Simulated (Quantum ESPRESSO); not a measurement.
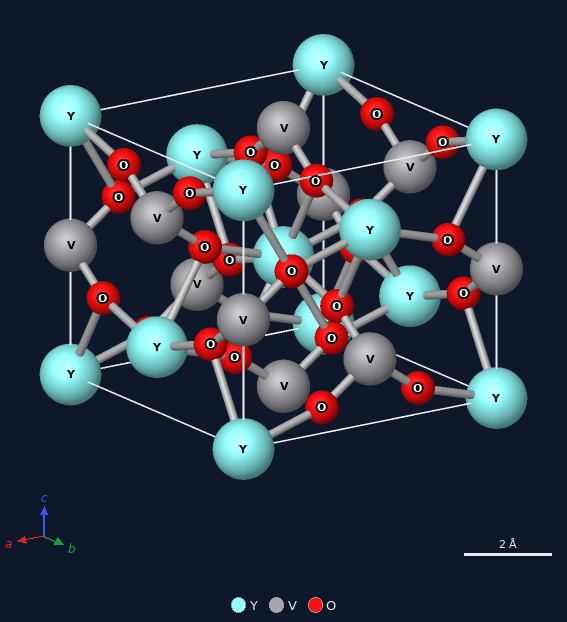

**Figure 1.** The structure (ball-and-stick view of the cell 2 times as large as that of the calculation, set on its symmetry axes, seen at an oblique angle). An atom can appear more than once, as a periodic image.

## YVO$_{4}$: band-structure run (part 1 of 4)

System: YVO$_{4}$ (12 atoms in the cell).
Method: Kohn-Sham DFT of a periodic cell, PBEsol, GBRV 1.5 PBEsol, spin-polarised (Quantum ESPRESSO 7.5).

The structure derives from an entry of the Crystallography Open Database.

Input
```
&CONTROL
  calculation = 'scf'
  prefix = 'pwscf'
  outdir = './tmp'
  pseudo_dir = './pseudo'
  tprnfor = .true.
  tstress = .true.
  disk_io = 'low'
/
&SYSTEM
  ibrav = 0
  celldm(1) = 8
  nat = 12
  ntyp = 3
  ecutwfc = 45
  ecutrho = 360
  nbnd = 65
  occupations = 'smearing'
  smearing = 'fd'
  degauss = 0.00367493
  nspin = 2
  starting_magnetization(1) = 0
  starting_magnetization(2) = 0.1538
  starting_magnetization(3) = 0
/
&ELECTRONS
  conv_thr = 2.4d-09
  electron_maxstep = 120
  mixing_beta = 0.3
/
ATOMIC_SPECIES
Y     88.9058 y_pbesol_v1.4.uspp.F.UPF
V     50.9415 v_pbesol_v1.4.uspp.F.UPF
O     15.9990 o_pbesol_v1.2.uspp.F.UPF
CELL_PARAMETERS alat
 -0.8385659678027   0.8385659678027   0.7405364250877
  0.8385659678027  -0.8385659678027   0.7405364250877
  0.8385659678027   0.8385659678027  -0.7405364250877
ATOMIC_POSITIONS crystal
Y      0.7500000000    0.2500000000    0.5000000000
Y      0.0000000000    0.0000000000    0.0000000000
V      0.2500000000    0.7500000000    0.5000000000
V      0.5000000000    0.5000000000    0.0000000000
O      0.6500000000    0.8400000000    0.1900000000
O      0.5900000000    0.9000000000    0.6900000000
O      0.6500000000    0.4600000000    0.8100000000
O      0.2100000000    0.9000000000    0.3100000000
O      0.1000000000    0.7900000000    0.6900000000
O      0.1600000000    0.3500000000    0.8100000000
O      0.1000000000    0.4100000000    0.3100000000
O      0.5400000000    0.3500000000    0.1900000000
K_POINTS automatic
6 6 6 0 0 0
```

File bands.in
```
&CONTROL
  calculation = 'bands'
  prefix = 'pwscf'
  outdir = './tmp'
  pseudo_dir = './pseudo'
  disk_io = 'low'
  verbosity = 'high'
/
&SYSTEM
  ibrav = 0
  celldm(1) = 8
  nat = 12
  ntyp = 3
  ecutwfc = 45
  ecutrho = 360
  nbnd = 65
  occupations = 'smearing'
  smearing = 'fd'
  degauss = 0.00367493
  nspin = 2
  starting_magnetization(1) = 0
  starting_magnetization(2) = 0.1538
  starting_magnetization(3) = 0
/
&ELECTRONS
  conv_thr = 1d-08
  electron_maxstep = 120
  mixing_beta = 0.3
  diago_full_acc = .true.
  startingwfc = 'random'
/
ATOMIC_SPECIES
Y     88.9058 y_pbesol_v1.4.uspp.F.UPF
V     50.9415 v_pbesol_v1.4.uspp.F.UPF
O     15.9990 o_pbesol_v1.2.uspp.F.UPF
CELL_PARAMETERS alat
 -0.8385659678027   0.8385659678027   0.7405364250877
  0.8385659678027  -0.8385659678027   0.7405364250877
  0.8385659678027   0.8385659678027  -0.7405364250877
ATOMIC_POSITIONS crystal
Y      0.7500000000    0.2500000000    0.5000000000
Y      0.0000000000    0.0000000000    0.0000000000
V      0.2500000000    0.7500000000    0.5000000000
V      0.5000000000    0.5000000000    0.0000000000
O      0.6500000000    0.8400000000    0.1900000000
O      0.5900000000    0.9000000000    0.6900000000
O      0.6500000000    0.4600000000    0.8100000000
O      0.2100000000    0.9000000000    0.3100000000
O      0.1000000000    0.7900000000    0.6900000000
O      0.1600000000    0.3500000000    0.8100000000
O      0.1000000000    0.4100000000    0.3100000000
O      0.5400000000    0.3500000000    0.1900000000
K_POINTS crystal
60
 0.0000000000  0.0000000000  0.0000000000 1
 0.0000000000  0.0000000000  0.0833333333 1
 0.0000000000  0.0000000000  0.1666666667 1
 0.0000000000  0.0000000000  0.2500000000 1
 0.0000000000  0.0000000000  0.3333333333 1
 0.0000000000  0.0000000000  0.4166666667 1
 0.0000000000  0.0000000000  0.5000000000 1
-0.0833333333  0.0833333333  0.5000000000 1
-0.1666666667  0.1666666667  0.5000000000 1
-0.2500000000  0.2500000000  0.5000000000 1
-0.3333333333  0.3333333333  0.5000000000 1
-0.4166666667  0.4166666667  0.5000000000 1
-0.5000000000  0.5000000000  0.5000000000 1
-0.4444444444  0.4444444444  0.4444444444 1
-0.3888888889  0.3888888889  0.3888888889 1
-0.3333333333  0.3333333333  0.3333333333 1
-0.2777777778  0.2777777778  0.2777777778 1
-0.2222222222  0.2222222222  0.2222222222 1
-0.1666666667  0.1666666667  0.1666666667 1
-0.1111111111  0.1111111111  0.1111111111 1
-0.0555555556  0.0555555556  0.0555555556 1
 0.0000000000  0.0000000000  0.0000000000 1
 0.0444965781  0.0444965781 -0.0444965781 1
 0.0889931561  0.0889931561 -0.0889931561 1
 0.1334897342  0.1334897342 -0.1334897342 1
 0.1779863122  0.1779863122 -0.1779863122 1
 0.2224828903  0.2224828903 -0.2224828903 1
 0.2669794684  0.2669794684 -0.2669794684 1
 0.3114760464  0.3114760464 -0.3114760464 1
 0.3559726245  0.3559726245 -0.3559726245 1
 0.4004692025  0.4004692025 -0.4004692025 1
 0.4449657806  0.4449657806 -0.4449657806 1
 0.4205950580  0.4205950580 -0.3580950580 1
 0.3962243354  0.3962243354 -0.2712243354 1
 0.3718536129  0.3718536129 -0.1843536129 1
 0.3474828903  0.3474828903 -0.0974828903 1
 0.3231121677  0.3231121677 -0.0106121677 1
 0.2987414451  0.2987414451  0.0762585549 1
 0.2743707226  0.2743707226  0.1631292774 1
 0.2500000000  0.2500000000  0.2500000000 1
 0.2000000000  0.3000000000  0.2000000000 1
 0.1500000000  0.3500000000  0.1500000000 1
 0.1000000000  0.4000000000  0.1000000000 1
 0.0500000000  0.4500000000  0.0500000000 1
 0.0000000000  0.5000000000  0.0000000000 1
-0.0635665401  0.5078620313  0.0635665401 1
-0.1271330802  0.5157240627  0.1271330802 1
-0.1906996203  0.5235860940  0.1906996203 1
-0.2542661603  0.5314481254  0.2542661603 1
-0.3178327004  0.5393101567  0.3178327004 1
-0.3813992405  0.5471721881  0.3813992405 1
-0.4449657806  0.5550342194  0.4449657806 1
-0.5000000000  0.5000000000  0.5000000000 1
 0.0000000000  0.0000000000  0.5000000000 1
 0.0416666667  0.0416666667  0.4583333333 1
 0.0833333333  0.0833333333  0.4166666667 1
 0.1250000000  0.1250000000  0.3750000000 1
 0.1666666667  0.1666666667  0.3333333333 1
 0.2083333333  0.2083333333  0.2916666667 1
 0.2500000000  0.2500000000  0.2500000000 1
```

Command:
```bash
OMP_NUM_THREADS=1 mpirun -n 2 pw.x -nk 2 -in pw.in > pw.out
OMP_NUM_THREADS=1 mpirun -n 2 pw.x -nk 2 -in bands.in > bands.out
```

The program's output
```
This program is part of the open-source Quantum ESPRESSO suite
     for quantum simulation of materials; please cite
         "P. Giannozzi et al., J. Phys.:Condens. Matter 21 395502 (2009);
         "P. Giannozzi et al., J. Phys.:Condens. Matter 29 465901 (2017);
         "P. Giannozzi et al., J. Chem. Phys. 152 154105 (2020);
          URL
     in publications or presentations arising from this work. More details at

     Message from routine setup:
     using ibrav=0 with symmetry is DISCOURAGED, use correct ibrav instead

     K-points division:     npool     =       2
     Subspace diagonalization in iterative solution of the eigenvalue problem:
     a serial algorithm will be used

     G-vector sticks info
     --------------------
     sticks:   dense  smooth     PW     G-vecs:    dense   smooth      PW
     Sum        3207    1605    517               123083    43457    7811

     Using Slab Decomposition

     bravais-lattice index     =            0
     lattice parameter (alat)  =       8.0000  a.u.
     unit-cell volume          =    1066.4754 (a.u.)^3
     number of atoms/cell      =           12
     number of atomic types    =            3
     number of electrons       =        96.00
     number of Kohn-Sham states=           65
     kinetic-energy cutoff     =      45.0000  Ry
     charge density cutoff     =     360.0000  Ry
     scf convergence threshold =      2.4E-09
     mixing beta               =       0.3000
     number of iterations used =            8  plain     mixing
     Exchange-correlation= SLA  PW   PSX  PSC
                           (   1   4  10   8   0   0   0)

     celldm(1)=   8.000000  celldm(2)=   0.000000  celldm(3)=   0.000000
     celldm(4)=   0.000000  celldm(5)=   0.000000  celldm(6)=   0.000000

     crystal axes: (cart. coord. in units of alat)
               a(1) = (  -0.838566   0.838566   0.740536 )
               a(2) = (   0.838566  -0.838566   0.740536 )
               a(3) = (   0.838566   0.838566  -0.740536 )

     reciprocal axes: (cart. coord. in units 2 pi/alat)
               b(1) = (  0.000000  0.596256  0.675186 )
               b(2) = (  0.596256  0.000000  0.675186 )
               b(3) = (  0.596256  0.596256  0.000000 )

     PseudoPot. # 1 for Y  read from file:
     y_pbesol_v1.4.uspp.F.UPF
     Pseudo is Ultrasoft + core correction, Zval = 11.0
     Generated by new atomic code, or converted to UPF format
     Using radial grid of  885 points,  6 beta functions with:
                l(1) =   0
                l(2) =   0
                l(3) =   1
                l(4) =   1
                l(5) =   2
                l(6) =   2
     Q(r) pseudized with  8 coefficients,  rinner =    1.200   1.200   1.200
                                                       1.200   1.200

     PseudoPot. # 2 for V  read from file:
     v_pbesol_v1.4.uspp.F.UPF
     Pseudo is Ultrasoft + core correction, Zval = 13.0
     Generated by new atomic code, or converted to UPF format
     Using radial grid of  853 points,  6 beta functions with:
                l(1) =   0
                l(2) =   0
                l(3) =   1
                l(4) =   1
                l(5) =   2
                l(6) =   2
     Q(r) pseudized with  8 coefficients,  rinner =    1.100   1.100   1.100
                                                       1.100   1.100

     PseudoPot. # 3 for O  read from file:
     o_pbesol_v1.2.uspp.F.UPF
     Pseudo is Ultrasoft + core correction, Zval =  6.0
     Generated by new atomic code, or converted to UPF format
     Using radial grid of  737 points,  5 beta functions with:
                l(1) =   0
                l(2) =   0
                l(3) =   1
                l(4) =   1
                l(5) =   2
     Q(r) pseudized with  8 coefficients,  rinner =    0.900   0.900   0.900
                                                       0.900   0.900

     atomic species   valence    mass     pseudopotential
     Y                11.00    88.90580     Y ( 1.00)
     V                13.00    50.94150     V ( 1.00)
     O                 6.00    15.99900     O ( 1.00)

     Starting magnetic structure
     atomic species   magnetization
     Y               0.000
     V               0.154
     O               0.000

     16 Sym. Ops., with inversion, found ( 8 have fractional translation)

   Cartesian axes

     site n.     atom                  positions (alat units)
         1        Y      tau(   1) = (   0.0000000   0.8385660   0.3702682  )
         2        Y      tau(   2) = (   0.0000000   0.0000000   0.0000000  )
         3        V      tau(   3) = (   0.8385660   0.0000000   0.3702682  )
         4        V      tau(   4) = (   0.0000000   0.0000000   0.7405364  )
         5        O      tau(   5) = (   0.3186551  -0.0000000   0.9626974  )
         6        O      tau(   6) = (   0.8385660   0.3186551   0.5924291  )
         7        O      tau(   7) = (   0.5199109   0.8385660   0.2221609  )
         8        O      tau(   8) = (   0.8385660  -0.3186551   0.5924291  )
         9        O      tau(   9) = (   1.1572210  -0.0000000   0.1481073  )
        10        O      tau(  10) = (   0.8385660   0.5199109  -0.2221609  )
        11        O      tau(  11) = (   0.5199109   0.0000000   0.1481073  )
        12        O      tau(  12) = (  -0.0000000   0.3186551   0.5183755  )

     number of k points=    30  Fermi-Dirac smearing, width (Ry)=  0.0037
                       cart. coord. in units 2pi/alat
        k(    1) = (   0.0000000   0.0000000   0.0000000), wk =   0.0046296
        k(    2) = (   0.0993760   0.0993760   0.0000000), wk =   0.0185185
        k(    3) = (   0.1987520   0.1987520   0.0000000), wk =   0.0185185
        k(    4) = (  -0.2981280  -0.2981280   0.0000000), wk =   0.0092593
        k(    5) = (   0.0993760   0.0000000   0.1125310), wk =   0.0370370
        k(    6) = (   0.1987520   0.0993760   0.1125310), wk =   0.0740741
        k(    7) = (   0.2981280   0.1987520   0.1125310), wk =   0.0740741
        k(    8) = (   0.1987520   0.0000000   0.2250621), wk =   0.0370370
        k(    9) = (   0.2981280   0.0993760   0.2250621), wk =   0.0740741
        k(   10) = (   0.3975040   0.1987520   0.2250621), wk =   0.0370370
        k(   11) = (   0.0993760  -0.0993760   0.2250621), wk =   0.0370370
        k(   12) = (  -0.2981280  -0.0000000  -0.3375931), wk =   0.0185185
        k(   13) = (  -0.1987520   0.0993760  -0.3375931), wk =   0.0740741
        k(   14) = (   0.1987520   0.1987520   0.2250621), wk =   0.0370370
        k(   15) = (   0.2981280   0.2981280   0.2250621), wk =   0.0185185
        k(   16) = (   0.0000000   0.0000000   0.2250621), wk =   0.0092593
        k(   17) = (   0.2981280   0.1987520   0.3375931), wk =   0.0370370
        k(   18) = (  -0.0000000  -0.0993760   0.3375931), wk =   0.0370370
        k(   19) = (  -0.5962560  -0.1987520  -0.2250621), wk =   0.0370370
        k(   20) = (  -0.4968800  -0.0993760  -0.2250621), wk =   0.0370370
        k(   21) = (  -0.0000000   0.2981280  -0.1125310), wk =   0.0370370
        k(   22) = (  -0.4968800  -0.1987520  -0.1125310), wk =   0.0740741
        k(   23) = (   0.0000000   0.1987520   0.0000000), wk =   0.0185185
        k(   24) = (   0.0993760   0.2981280   0.0000000), wk =   0.0370370
        k(   25) = (  -0.3975040  -0.1987520   0.0000000), wk =   0.0185185
        k(   26) = (  -0.0000000  -0.0000000   0.4501242), wk =   0.0092593
        k(   27) = (  -0.5962560  -0.0993760  -0.1125310), wk =   0.0370370
        k(   28) = (  -0.0000000   0.3975040  -0.0000000), wk =   0.0185185
        k(   29) = (  -0.4968800  -0.0993760  -0.0000000), wk =   0.0185185
        k(   30) = (  -0.5962560  -0.5962560  -0.6751862), wk =   0.0046296

     Dense  grid:   123083 G-vectors     FFT dimensions: (  72,  72,  72)

     Smooth grid:    43457 G-vectors     FFT dimensions: (  48,  48,  48)

     Check: negative core charge=   -0.000003
     Generating pointlists ...
     new r_m :   0.2230 (alat units)  1.7840 (a.u.) for type    1
     new r_m :   0.1602 (alat units)  1.2819 (a.u.) for type    2
     new r_m :   0.1602 (alat units)  1.2819 (a.u.) for type    3

     Initial potential from superposition of free atoms

     starting charge      95.9895, renormalised to      96.0000

     negative rho (up, down):  6.260E-04 4.536E-04
     Starting wfcs are   78 randomized atomic wfcs

     Self-consistent Calculation

     iteration #  1     ecut=    45.00 Ry     beta= 0.30
     Davidson diagonalization with overlap
     ethr =  1.00E-02,  avg # of iterations =  2.0

     negative rho (up, down):  7.842E-04 6.885E-04

     total energy              =    -733.49398656 Ry
     estimated scf accuracy    <       4.76019066 Ry

     total magnetization       =     0.00 Bohr mag/cell
     absolute magnetization    =     0.80 Bohr mag/cell

     iteration #  2     ecut=    45.00 Ry     beta= 0.30
     Davidson diagonalization with overlap
     ethr =  4.96E-03,  avg # of iterations =  2.0

     negative rho (up, down):  6.978E-04 6.736E-04

     total energy              =    -734.11694188 Ry
     estimated scf accuracy    <       2.14278150 Ry

     total magnetization       =     0.00 Bohr mag/cell
     absolute magnetization    =     1.50 Bohr mag/cell

     iteration #  3     ecut=    45.00 Ry     beta= 0.30
     Davidson diagonalization with overlap
     ethr =  2.23E-03,  avg # of iterations =  1.0

     negative rho (up, down):  7.481E-04 7.777E-04

     total energy              =    -734.50521641 Ry
     estimated scf accuracy    <       0.30661571 Ry

     total magnetization       =    -0.00 Bohr mag/cell
     absolute magnetization    =     0.82 Bohr mag/cell

     iteration #  4     ecut=    45.00 Ry     beta= 0.30
     Davidson diagonalization with overlap
     ethr =  3.19E-04,  avg # of iterations =  2.1

     negative rho (up, down):  8.253E-04 9.284E-04

     total energy              =    -734.54504649 Ry
     estimated scf accuracy    <       0.04818134 Ry

     total magnetization       =     0.00 Bohr mag/cell
     absolute magnetization    =     0.72 Bohr mag/cell

     iteration #  5     ecut=    45.00 Ry     beta= 0.30
     Davidson diagonalization with overlap
     ethr =  5.02E-05,  avg # of iterations =  6.8

     negative rho (up, down):  8.374E-04 9.154E-04

     total energy              =    -734.55063027 Ry
     estimated scf accuracy    <       0.01060618 Ry

     total magnetization       =     0.00 Bohr mag/cell
     absolute magnetization    =     0.28 Bohr mag/cell

     iteration #  6     ecut=    45.00 Ry     beta= 0.30
     Davidson diagonalization with overlap
     ethr =  1.10E-05,  avg # of iterations =  5.2

     negative rho (up, down):  8.594E-04 8.871E-04

     total energy              =    -734.55335238 Ry
     estimated scf accuracy    <       0.00167917 Ry

     total magnetization       =    -0.00 Bohr mag/cell
     absolute magnetization    =     0.18 Bohr mag/cell

     iteration #  7     ecut=    45.00 Ry     beta= 0.30
     Davidson diagonalization with overlap
     ethr =  1.75E-06,  avg # of iterations =  4.3

     negative rho (up, down):  8.592E-04 8.869E-04

     total energy              =    -734.55363281 Ry
     estimated scf accuracy    <       0.00169989 Ry

     total magnetization       =     0.00 Bohr mag/cell
     absolute magnetization    =     0.08 Bohr mag/cell
```

Timing: the PBEsol band structure behind this (12 atoms in its input) needed 8.9 min of wall time on 2 MPI ranks of AMD EPYC 9R45 (Zen 5). The host was shared, so the time is rough.
